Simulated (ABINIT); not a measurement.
# NaH (Fm-3m): least direct gap against volume

The cell of NaH (Fm-3m) is scaled evenly and the response computed anew at each volume, on one mesh.

Cell: a, b, c = 3.451, 3.451, 3.451 Å (primitive vectors), 2 atoms.

Method: ABINIT 10.8.3, PBE, independent particles, k-mesh 12×12×12, Lorentzian half width 0.04 eV.

Launch of the response step: `optic optic.abi`. The series took 1.8 min in all, its band step included, on 4 threads of Arm Neoverse V2, on a shared host.

| V/V₀ | V (Å³, primitive cell) | least direct gap (eV) |
| --- | --- | --- |
| 0.94 | 27.31 | 4.6978 |
| 0.97 | 28.18 | ? |
| 1.00 | 29.05 | 4.5625 |
| 1.03 | 29.93 | 4.4982 |
| 1.06 | 30.80 | 4.4361 |

For small changes the quantity should be close to linear in ln V.

Working, on the rows shown:

| x = ln(V/V₀) | y = least direct gap |
| --- | --- |
| -0.0618754 | 4.6978 |
| 0 | 4.5625 |
| 0.0295588 | 4.4982 |
| 0.0582689 | 4.4361 |

Means: x̄ = 0.0064881, ȳ = 4.5487. Σ(x − x̄)(y − ȳ) = -0.01728, Σ(x − x̄)² = 0.007929. Slope = -0.01728 / 0.007929 = -2.179; intercept = ȳ − slope · x̄ = 4.5628. The line misses the rows shown by at most 0.00029 eV.

Q: Predict the last column of the withheld row from the fit.

A: At x = -0.030459 the line gives y = 4.6292 eV. The run gave 4.6290 eV, so the interpolation is off by 0.00016 eV, 0.1 % of the range in the table.

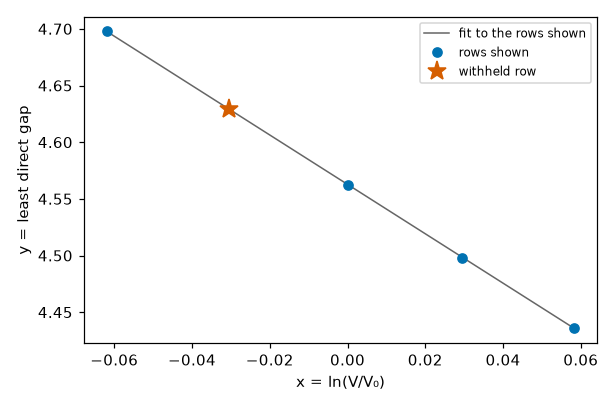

Between the rows on either side of x = 0 the slope is (4.4982 − 4.629) / (0.029559 − (-0.030459)) = -2.179. That is a volume deformation potential of -2.2 eV: the least direct gap on this mesh widens by 22 meV for each per cent of compression. PBE gaps are as a rule too small.
